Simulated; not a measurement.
# Magnetic order in a calculation of NiC₂N₂S₂

NiC₂N₂S₂ (space group C2/m, No. 12). Collinear spins, PBEsol+U. Red arrows stand for moments up, blue ones for moments down; the arrows' direction in space is only a way to draw them. Other atoms are drawn small. Thin lines mark a cell that repeats in the calculation.

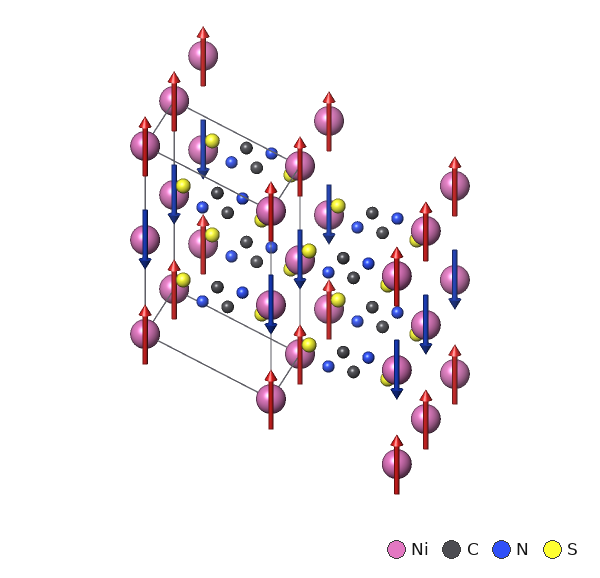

The Ni atoms carry 1.50 μB each, as the program attributes them to the atoms. Counted once each, as many moments point up as down, so the order is antiferromagnetic; the picture shows some atoms more than once. Seen from any one Ni atom, both Ni at 3.62 Å are antiparallel; of the 4 Ni at 5.56 Å, 2 are parallel and 2 antiparallel; both Ni at 6.16 Å are parallel. One run doesn't tell whether another order has a lower energy.

Run time: 3.2 min on 4 threads of Arm Neoverse V1, shared host (SCF, PBEsol+U, spin-polarised, NiC2S2N2, 14 atoms, k-mesh 10×5×6, cutoff 420 eV).
